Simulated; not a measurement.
# The two refractive indices of BaWO₄

BaWO₄ (space group I4₁/a, No. 88), with a = 5.630 Å and c = 12.750 Å. The response was computed with LDA, for independent particles, on a mesh of 6 × 6 × 6 k-points with the bands interpolated in between.

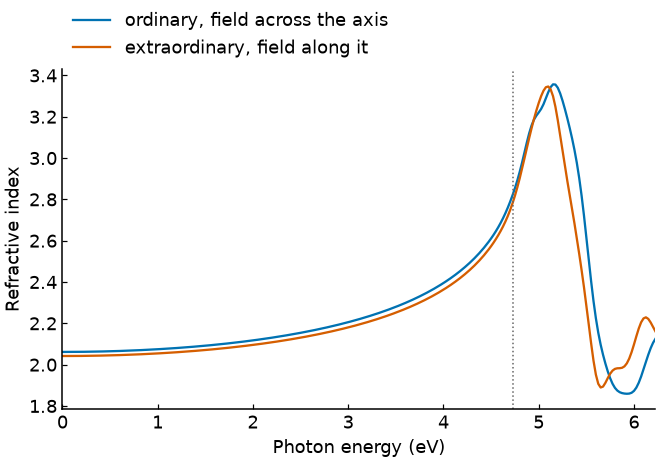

```
photon energy (eV)  ordinary  extraordinary  difference
                 0     2.061          2.041      −0.020
                 1     2.074          2.054      −0.020
                 2     2.117          2.095      −0.022
                 3     2.205          2.180      −0.025
                 4     2.395          2.363      −0.032
```

In this calculation the crystal is optically negative below the gap: light polarised along the optic axis sees the lower index, and the difference far below the gap is −0.020. At 4.6 eV, just below the smallest vertical gap of 4.73 eV, it is −0.039. The dotted line marks that gap. Local fields are left out. They act differently on the two directions and can change the difference.

Excitons, which would raise the index near the gap, are left out. LDA as a rule gives too small a gap, and with it too large a refractive index. Spin–orbit coupling, sizeable for W, isn't included.

The run (SCF, optical response and bands, LDA, BaWO4, 12 atoms, k-mesh 5×5×5, cutoff 420 eV, dense mesh 6×6×6) took 76 s on 8 threads of Intel Xeon at 2.70GHz, shared host.
